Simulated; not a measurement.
**KPb: geometry relaxation**

System: KPb (2 atoms in the cell).
Method: DFT PBE, scalar-relativistic, plane waves, PAW, no spin polarisation.

The structure derives from an entry of the Crystallography Open Database. It belongs to a series of runs on one base structure; here: Li replaced by K, relaxed.

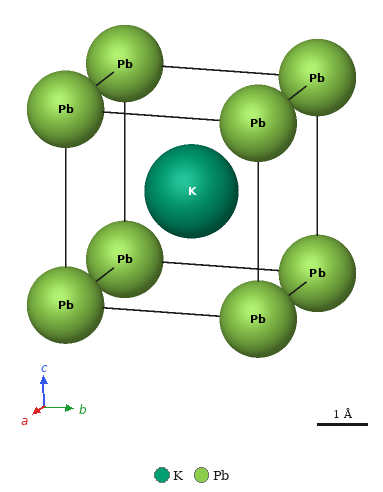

Fig. 1: The structure as given in the input (spheres-only view of the cell of the calculation, seen slightly off an axis).

Input:
```yaml
crystal:
  lattice:
    - [2.8979531401, 1.6731340255, 2.36689325]
    - [-2.8979531401, 1.6731340255, 2.36689325]
    - [0.0, -3.346268051, 2.36689325]
  atoms:
    - { symbol: K, position: [0.5, 0.5, 0.5] }
    - { symbol: Pb, position: [0.0, 0.0, 0.0] }
basis:
  ecutwfc: 420
kpoints:
  mp_grid: { grid: [6, 6, 6] }
hamiltonian:
  xc: pbe
scf:
  occupations: { method: gaussian, width: 0.1 }
output:
  forces: true
  stress: true
  eigenvalues: true
relax:
  adjacent_minimum: "off"
  f_tol: 0.0325
  max_steps: 70
  cell: { stress_tol: 0.24 }
```

Run as:
```bash
dft run input.yaml --threads 2 --pin off --max-ram 5120MiB --backend cpu --events-out ev --progress --plain --runs-dir out
```

The program's output:
```
Engine: dft, aarch64-unknown-linux-gnu
Pseudopotentials: kind: paw
Pseudopotential: K, paw, valence charge 9, recommended cutoff 420 eV (normal), K.paw
Pseudopotential: Pb, paw, valence charge 14, recommended cutoff 420 eV (normal), Pb.paw
Functional definition: PBE
  parameter kappa = 0.804
  parameter beta = 0.06672455060314922
  exchange = pbe_x(kappa = kappa, mu = beta*pi^2/3)
  correlation = pbe_c(beta = beta)
Crystal: 2 atoms, lattice volume = 68.858 Å³
Basis set: ecut = 420 eV, 1357 PW (Γ), exchange–correlation on 60×60×60 points (8 copies of the dense FFT grid, shifted against one another)
Bands: 16, of which v1, the nominal top of the filled ones, is band 12 counted from 1 (11 counted from 0)
Symmetry: 12 space group operations
Space group: R-3m (ITA 166), of the structure as read, at distance tolerance 4.1e-5 Å
k-points: 32 of 216
Non-local potential: K, projectors of the file, l = 0: 3, l = 1: 2, l = 2: 2
Non-local potential: Pb, projectors of the file, l = 0: 2, l = 1: 2, l = 2: 2, l = 3: 2
PAW form: soft (Blöchl's): semilocal exchange-correlation on the pseudo side does not see the compensation charge
PAW one-centre angular grid: K, 110 points (default); XC on 64 Gauss nodes
PAW one-centre angular grid: Pb, 590 points (default); XC on 64 Gauss nodes
Initial density: superposition of atomic densities (neutral atoms: chi_scale 0, normalization atom), corrected by the library's trained network
Initial wavefunctions: pseudopotential atomic-orbital guess
Functional: x = pbe(κ = 0.804, μ = 0.2195149727645171), c = pbe(β = 0.06672455060314922)
SCF iter   1: F=—  HF=-13444.190647 eV  |F-HF|=—  |Δ(HF+E_count)|=         —  Δρ=1.02e-3  dr2=1.54e-3  ethr=1.77e-3  ⟨swp⟩=7.3  Hψ=2863  notcnv=0
preconditioner: auto → Resta (q_TF=auto, 2.273 Å⁻¹)  ε∞=2.5  [insulator: Δε(μ)=0.294 eV  Ē_g=16.737 eV  σ=0.100 eV  W_gap=0.96  n_scr=18 (ndim 8)  ℏωp=20.5 eV  f_vac=0.000  D(μ)=0.15/eV (n_scr^D=0)  ε∞_Penn≈2.5]
SCF iter   2: F=—  HF=-13444.190132 eV  |F-HF|=—  |Δ(HF+E_count)|=   5.15e-4  Δρ=4.28e-4  dr2=1.81e-4  ethr=6.71e-6  ⟨swp⟩=2.2  Hψ=1097  notcnv=0
SCF iter   3: F=—  HF=-13444.190165 eV  |F-HF|=—  |Δ(HF+E_count)|=   3.27e-5  Δρ=2.12e-4  dr2=4.81e-5  ethr=7.85e-7  ⟨swp⟩=1.8  Hψ=542  notcnv=0
SCF iter   4: F=—  HF=-13444.190190 eV  |F-HF|=—  |Δ(HF+E_count)|=   2.49e-5  Δρ=2.03e-5  dr2=3.07e-7  ethr=2.09e-7  ⟨swp⟩=2.0  Hψ=555  notcnv=0
iter 5 did not close the SCF: its close was put off for the readings that it lacked (scf_convergence_deferred on its scf_iter line)
SCF iter   5: F=-13444.190190 eV  HF=-13444.190190 eV  |F-HF|=2.42e-8  |Δ(HF+E_count)|=   2.75e-7  Δρ=5.70e-6  dr2=1.61e-8  ethr=1.34e-9  ⟨swp⟩=2.6  Hψ=872  notcnv=0
SCF iter   6: F=-13444.190190 eV  HF=-13444.190190 eV  |F-HF|=5.86e-10  |Δ(HF+E_count)|=   3.00e-8  Δρ=9.37e-7  dr2=9.21e-10  ethr=7.02e-11  ⟨swp⟩=4.3  Hψ=2266  notcnv=0
SCF 1 converged in 6 iterations: F = -13444.190190 eV  dr2 = 9.21e-10
  greatest PAW one-centre occupation: 0.988 electrons in one spin orbital (limit 2), on the K atom at site 0 (counted from 0), in its partial waves of l = 0
relax step   1: F+E_penalty+E_count = -13444.19018992 eV  Δ(F+E_penalty+E_count) = +0.000e0 eV  max|allowed force component| = 4.207e-29 eV/Å  Δτ_max = 0.0000 Å  P = +1.585 GPa  Ω = 68.858 Å³  (6 SCF iters, dr2 threshold 1.00e-7 eV, accepted)
Crystal: 2 atoms, lattice volume = 71.663 Å³
Basis set: ecut = 420 eV, 1365 PW (Γ), exchange–correlation on 60×60×60 points (8 copies of the dense FFT grid, shifted against one another)
Initial density: handed on by an earlier stage of this run
Initial wavefunctions: those handed on with the density
iter 1 solved again at ethr=4.14e-6 eV; its pass at ethr=3.10e-3 eV (dr2=9.53e-4 eV) is discarded
SCF iter   1: F=—  HF=-13444.210384 eV  |F-HF|=—  |Δ(HF+E_count)|=         —  Δρ=8.77e-4  dr2=1.17e-3  ethr=4.14e-6  ⟨swp⟩=2.0  Hψ=3849  notcnv=0
preconditioner: auto → Resta (q_TF=auto, 2.258 Å⁻¹)  ε∞=2.5  [insulator: Δε(μ)=0.270 eV  Ē_g=16.669 eV  σ=0.100 eV  W_gap=0.94  n_scr=18 (ndim 8)  ℏωp=20.1 eV  f_vac=0.000  D(μ)=0.21/eV (n_scr^D=0)  ε∞_Penn≈2.5]
SCF iter   2: F=—  HF=-13444.209970 eV  |F-HF|=—  |Δ(HF+E_count)|=   4.14e-4  Δρ=4.43e-4  dr2=2.13e-4  ethr=4.14e-6  ⟨swp⟩=2.8  Hψ=849  notcnv=0
SCF iter   3: F=—  HF=-13444.209906 eV  |F-HF|=—  |Δ(HF+E_count)|=   6.42e-5  Δρ=1.16e-4  dr2=7.42e-6  ethr=9.25e-7  ⟨swp⟩=2.7  Hψ=828  notcnv=0
SCF iter   4: F=—  HF=-13444.209923 eV  |F-HF|=—  |Δ(HF+E_count)|=   1.72e-5  Δρ=1.84e-5  dr2=2.91e-7  ethr=3.23e-8  ⟨swp⟩=2.4  Hψ=708  notcnv=0
SCF iter   5: F=-13444.209923 eV  HF=-13444.209923 eV  |F-HF|=2.64e-9  |Δ(HF+E_count)|=   3.70e-7  Δρ=4.16e-6  dr2=1.66e-8  ethr=8.70e-10  ⟨swp⟩=6.0  Hψ=2124  notcnv=0
SCF 2 converged in 5 iterations: F = -13444.209923 eV  dr2 = 1.66e-8
relax step   2: F+E_penalty+E_count = -13444.20992330 eV  Δ(F+E_penalty+E_count) = -1.973e-2 eV  max|allowed force component| = 9.573e-31 eV/Å  Δτ_max = 0.0000 Å  P = +0.721 GPa  Ω = 71.663 Å³  energy of the carried Pulay correction = -1.947e-4 eV  (5 SCF iters, dr2 threshold 2.00e-7 eV, accepted)
Crystal: 2 atoms, lattice volume = 74.186 Å³
Basis set: ecut = 420 eV, 1419 PW (Γ), exchange–correlation on 60×60×60 points (8 copies of the dense FFT grid, shifted against one another)
iter 1 solved again at ethr=3.24e-6 eV; its pass at ethr=3.10e-3 eV (dr2=7.45e-4 eV) is discarded
SCF iter   1: F=—  HF=-13444.216335 eV  |F-HF|=—  |Δ(HF+E_count)|=         —  Δρ=7.46e-4  dr2=9.14e-4  ethr=3.24e-6  ⟨swp⟩=1.9  Hψ=3741  notcnv=0
preconditioner: auto → Resta (q_TF=auto, 2.245 Å⁻¹)  ε∞=2.4  [insulator: Δε(μ)=0.246 eV  Ē_g=16.604 eV  σ=0.100 eV  W_gap=0.92  n_scr=18 (ndim 8)  ℏωp=19.8 eV  f_vac=0.000  D(μ)=0.30/eV (n_scr^D=0)  ε∞_Penn≈2.4]
SCF iter   2: F=—  HF=-13444.216004 eV  |F-HF|=—  |Δ(HF+E_count)|=   3.32e-4  Δρ=3.77e-4  dr2=1.68e-4  ethr=3.24e-6  ⟨swp⟩=2.8  Hψ=849  notcnv=0
SCF iter   3: F=—  HF=-13444.215961 eV  |F-HF|=—  |Δ(HF+E_count)|=   4.28e-5  Δρ=9.62e-5  dr2=5.40e-6  ethr=7.31e-7  ⟨swp⟩=2.6  Hψ=807  notcnv=0
SCF iter   4: F=—  HF=-13444.215963 eV  |F-HF|=—  |Δ(HF+E_count)|=   1.89e-6  Δρ=1.58e-5  dr2=2.23e-7  ethr=2.35e-8  ⟨swp⟩=2.5  Hψ=730  notcnv=0
SCF iter   5: F=-13444.215963 eV  HF=-13444.215963 eV  |F-HF|=2.14e-9  |Δ(HF+E_count)|=   2.93e-7  Δρ=3.17e-6  dr2=1.03e-8  ethr=8.70e-10  ⟨swp⟩=5.4  Hψ=2033  notcnv=0
SCF 3 converged in 5 iterations: F = -13444.215963 eV  dr2 = 1.03e-8
relax step   3: F+E_penalty+E_count = -13444.21596315 eV  Δ(F+E_penalty+E_count) = -6.040e-3 eV  max|allowed force component| = 2.104e-29 eV/Å  Δτ_max = 0.0000 Å  P = +0.087 GPa  Ω = 74.186 Å³  energy of the carried Pulay correction = -3.598e-4 eV  (5 SCF iters, dr2 threshold 2.00e-7 eV, accepted)
Initial wavefunctions: pseudopotential atomic-orbital guess (no wavefunctions were taken with the density)
iter 1 solved again at ethr=1.20e-6 eV; its pass at ethr=3.10e-3 eV (dr2=2.76e-4 eV) is discarded
SCF iter   1: F=—  HF=-13444.216296 eV  |F-HF|=—  |Δ(HF+E_count)|=         —  Δρ=7.68e-5  dr2=8.64e-7  ethr=1.20e-6  ⟨swp⟩=2.2  Hψ=3983  notcnv=0
eigensolver tolerance schedule: the retry pair's looser diagonalisation over-reported the residual by 318.72 of it (diagonalisation noise at 0.14 of the residual, at the tolerance the schedule requests for it); recorded, not acted on — ethr = c·dr2/N_el stays at c = 1.0e-1
preconditioner: auto → Resta (q_TF=auto, 2.245 Å⁻¹)  ε∞=2.4  [insulator: Δε(μ)=0.243 eV  Ē_g=16.583 eV  σ=0.100 eV  W_gap=0.91  n_scr=18 (ndim 8)  ℏωp=19.8 eV  f_vac=0.000  D(μ)=0.31/eV (n_scr^D=0)  ε∞_Penn≈2.4]
SCF iter   2: F=—  HF=-13444.216313 eV  |F-HF|=—  |Δ(HF+E_count)|=   1.65e-5  Δρ=3.63e-5  dr2=1.52e-7  ethr=3.76e-9  ⟨swp⟩=2.1  Hψ=842  notcnv=0
SCF iter   3: F=—  HF=-13444.216314 eV  |F-HF|=—  |Δ(HF+E_count)|=   1.82e-6  Δρ=7.88e-6  dr2=8.40e-9  ethr=6.60e-10  ⟨swp⟩=3.0  Hψ=778  notcnv=0
SCF iter   4: F=-13444.216315 eV  HF=-13444.216315 eV  |F-HF|=1.55e-10  |Δ(HF+E_count)|=   7.46e-8  Δρ=4.40e-7  dr2=1.80e-10  ethr=2.00e-12  ⟨swp⟩=4.2  Hψ=2424  notcnv=0
SCF 4 converged in 4 iterations: F = -13444.216315 eV  dr2 = 1.80e-10
relax step   4: F+E_penalty+E_count = -13444.21631453 eV  Δ(F+E_penalty+E_count) = -3.514e-4 eV  max|allowed force component| = 4.207e-30 eV/Å  Δτ_max = 0.0000 Å  P = +0.085 GPa  Ω = 74.186 Å³  stress off target by 8.57e-2 GPa  SCF on the basis re-selected at this cell (its energy is not comparable with the rows above)  (4 SCF iters)
```

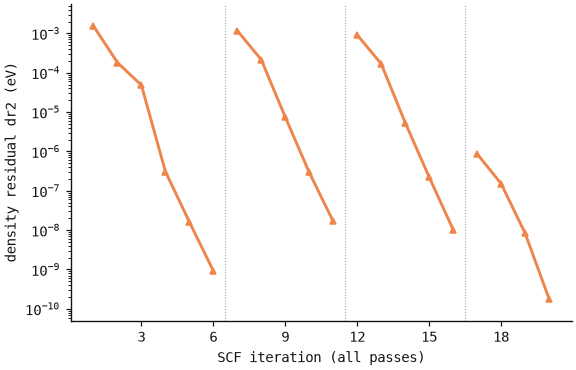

Fig. 2: Convergence of the self-consistent field: density residual dr2 against the SCF iteration. The dotted lines part the SCF passes of the relaxation: geometry steps, rejected trials and re-solves on a re-selected basis. The passes take 6, 5, 5 and 4 iterations.

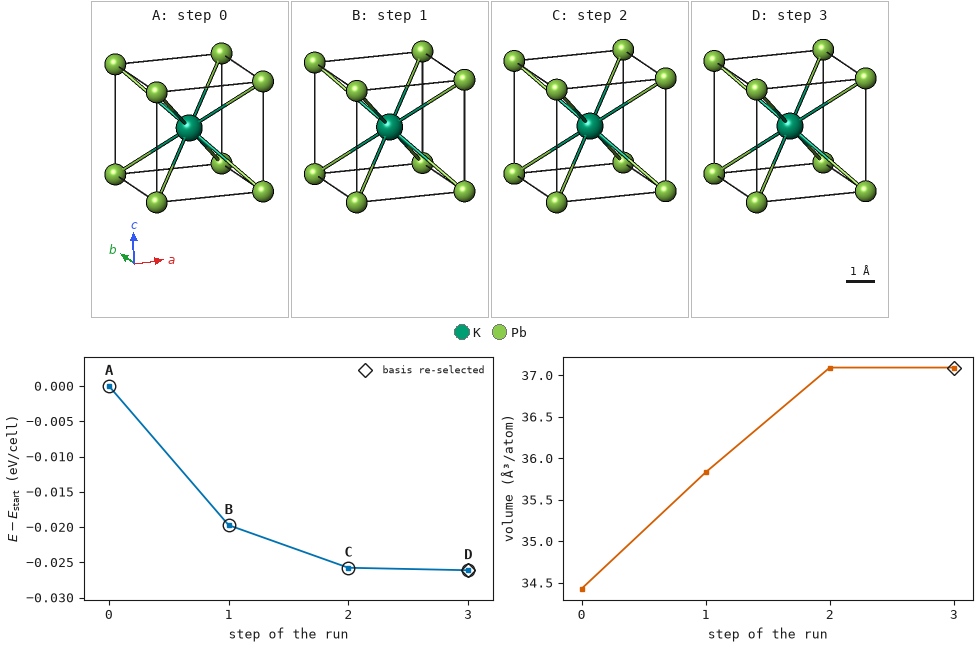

Fig. 3: Frames of the relaxation (ball-and-stick view of the cell of the calculation, seen slightly off an axis) above the curves, on which the letters mark them (the first geometry is step 0 here and step 1 in the log).

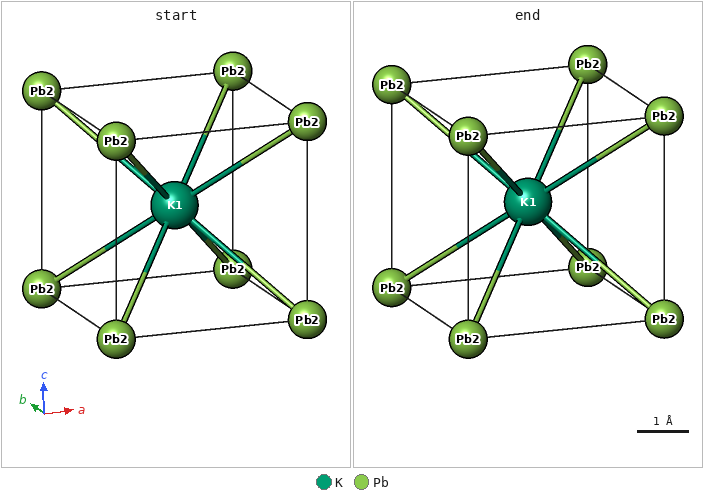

Fig. 4: Before (left) and after (right) the relaxation, at one scale (ball-and-stick view of the cell of the calculation, seen slightly off an axis). Over 2 geometry steps the energy falls by 25.8 meV per cell of the calculation. All forces vanish by symmetry, so only the cell relaxes. The pressure goes from 1.59 to 0.09 GPa. The atoms keep their places relative to the cell (all moves are under 0.005 Å). The drawn cell changes as follows: a = b = c 4.099 → 4.202 Å (+2.5 %); the volume changes by +7.7 %. Among the contacts that change: K1–Pb2 3.549 → 3.639 Å. The space group stays Pm-3m (No. 221). A last SCF at the same geometry on a re-selected plane-wave basis shifts the energy by −0.4 meV per cell of the calculation. (Atoms are counted from 1 in the order of the input.)

```
basis re-selected at this cell: Δ(F+E_penalty+E_count) = -3.514e-4 eV, ΔP = -0.002 GPa vs the last step (what re-selecting the basis moved, of the pressure what is left beyond the Pulay correction that the steps carried, after the strain that the cell walked since its last selection, with what the two solves' SCF thresholds leave and, on support functions, any second-order correction that the steps lacked; it is no measure of the basis error at this ecutwfc). This SCF's stress stands 8.57e-2 GPa from its target on what of the cell is left free (relax.cell.stress_tol is 2.40e-1 GPa) and its largest allowed force component is 4.21e-30 eV/Å (relax.f_tol is 3.25e-2 eV/Å): within both
SCF converged after 4 iterations
Free energy (F): -13444.216315 eV
Harris-Foulkes:  -13444.216315 eV  (|F-HF|=1.55e-10)
Internal energy: -13444.214753 eV  (E = F + TS)
E sigma→0 (E₀):  -13444.215534 eV
Entropy (-TS):   -0.001561 eV (-0.781 meV/atom)
Fermi energy:    6.131209 eV
--- Per-component energies (eV) ---
  E_band       = -189.243879
  E_kinetic    = 542.923250
  E_local      = -1793.423354  (includes V_loc(G=0)·N_el)
  E_nonlocal   = 362.285294
  E_hartree    = 680.273553
  E_xc         = -354.644618
  E_vxc        = -295.769554  (∫ρ·V_xc dr)
  E_paw        = -11188.670313  (= ΣΔE_a)
  E_vpaw       = -365.806706  (= ΣTr[D̂ρ^β])
  E_aug_tail   = 0.000045  (compensation charges beyond the density's cutoff)
  E_ewald      = -1692.958612
  E_smearing   = -0.001561  (= −TS)
  E_closure    = -0.000000  (closes the sum)
  Σ components = -13444.216315   (vs F -13444.216315, Δ=0.00e0)
--- Forces (eV/Å), atoms counted from 1 ---
  atom   1  K      0.00000000     0.00000000     0.00000000
  atom   2  Pb     0.00000000     0.00000000     0.00000000
  max |Σ_I F_I| component: 8.41e-30 eV/Å
--- Stress (GPa, compression-positive) ---
        0.085709       0.000000      -0.000000
        0.000000       0.085709       0.000000
        0.000000       0.000000       0.084587
  P = ⅓ Tr σ = 0.0853 GPa (0.853 kbar)
--- Band table (eV; the first three rows and the last of 32) ---
  k-point 0: bands = ["-24.4001", "-10.5315", "-10.5315", "-10.5064", "-10.5064", "-10.5064", "-7.8839", "-7.8839", "-7.8838", "-2.5950", "8.1034", "8.1034", "8.1035", "9.4623", "9.4623", "9.6619"]
  k-point 1: bands = ["-24.3984", "-10.5309", "-10.5204", "-10.5112", "-10.5112", "-10.5060", "-7.9259", "-7.8774", "-7.8774", "-2.4309", "6.3287", "8.1123", "8.1123", "9.6286", "9.9005", "11.5251"]
  k-point 2: bands = ["-24.3950", "-10.5299", "-10.5209", "-10.5209", "-10.5054", "-10.4984", "-8.0069", "-7.8644", "-7.8644", "-2.0568", "4.5954", "8.1190", "8.1191", "10.0700", "10.8131", "13.4025"]
  k-point 31: bands = ["-24.3805", "-10.5465", "-10.5465", "-10.5465", "-10.4591", "-10.4591", "-7.9517", "-7.9517", "-7.9517", "-0.9367", "5.2597", "5.2598", "5.2598", "10.6702", "10.6704", "10.6704"]
--- Relaxed structure (3 steps of the walk, 3 accepted, 1 SCFs on fresh bases) ---
  F+E_penalty+E_count = -13444.21631453 eV   max|allowed force component| = 4.207e-30 eV/Å   (the final SCF, on the basis selected at the relaxed cell)
  cell:  # Å, volume = 74.1861 Å³
    - [2.971132913324846, 1.7153843873062566, 2.4259835177505455]
    - [-2.971132913324846, 1.7153843873062566, 2.4259835177505455]
    - [1.146680813407043e-33, -3.430768774612513, 2.4259835177505455]
  atoms:
    - { symbol: K, position: [0.5, 0.5, 0.49999999999999994] }
    - { symbol: Pb, position: [-2.2603751233996312e-35, -2.2603751233996312e-35, -2.2603751233996312e-35] }
```

Trajectory as extended XYZ (Å, eV, eV/Å), 4 frames, from step=1 to step=4:
```
2
Lattice="2.8980 1.6731 2.3669 -2.8980 1.6731 2.3669 0.0000 -3.3463 2.3669" Properties=species:S:1:pos:R:3:forces:R:3 step=1 energy=-13444.19019 pressure_GPa=1.59
K     0.0000    0.0000    3.5503    0.0000   0.0000   0.0000
Pb    0.0000    0.0000    0.0000    0.0000   0.0000   0.0000
2
Lattice="2.9370 1.6957 2.3983 -2.9370 1.6957 2.3983 0.0000 -3.3913 2.3983" Properties=species:S:1:pos:R:3:forces:R:3 step=2 energy=-13444.20992 pressure_GPa=0.72
K     0.0000    0.0000    3.5974    0.0000   0.0000   0.0000
Pb    0.0000    0.0000    0.0000    0.0000   0.0000   0.0000
2
Lattice="2.9711 1.7154 2.4260 -2.9711 1.7154 2.4260 0.0000 -3.4308 2.4260" Properties=species:S:1:pos:R:3:forces:R:3 step=3 energy=-13444.21596 pressure_GPa=0.09
K     0.0000    0.0000    3.6390    0.0000   0.0000   0.0000
Pb    0.0000    0.0000    0.0000    0.0000   0.0000   0.0000
2
Lattice="2.9711 1.7154 2.4260 -2.9711 1.7154 2.4260 0.0000 -3.4308 2.4260" Properties=species:S:1:pos:R:3:forces:R:3 step=4 energy=-13444.21631 pressure_GPa=0.09
K     0.0000    0.0000    3.6390    0.0000   0.0000   0.0000
Pb    0.0000    0.0000    0.0000    0.0000   0.0000   0.0000
```

Key numbers:

- outcome: converged
- space group (tolerance 0.01 Å): Pm-3m (221)
- electrons treated: 23
- free energy: −13444.2163 eV
- Fermi energy: 6.131 eV
- gap on the k-point mesh: none (metallic)
- pressure: 0.09 GPa
- final volume: 74.19 Å³
- largest force (length of the vector) at the end: under 0.001 eV/Å
- final cell: a = 4.202 Å, b = 4.202 Å, c = 4.202 Å, α = 90.00°, β = 90.00°, γ = 90.00°
- hardware: 2 threads of Arm Neoverse V2, 24 GiB of memory available, shared host
- wall time: 3.9 s (CPU time 7.4 s)
- peak memory: 0.35 GiB

Notes:

Spin–orbit coupling is left out, which matters for Pb.
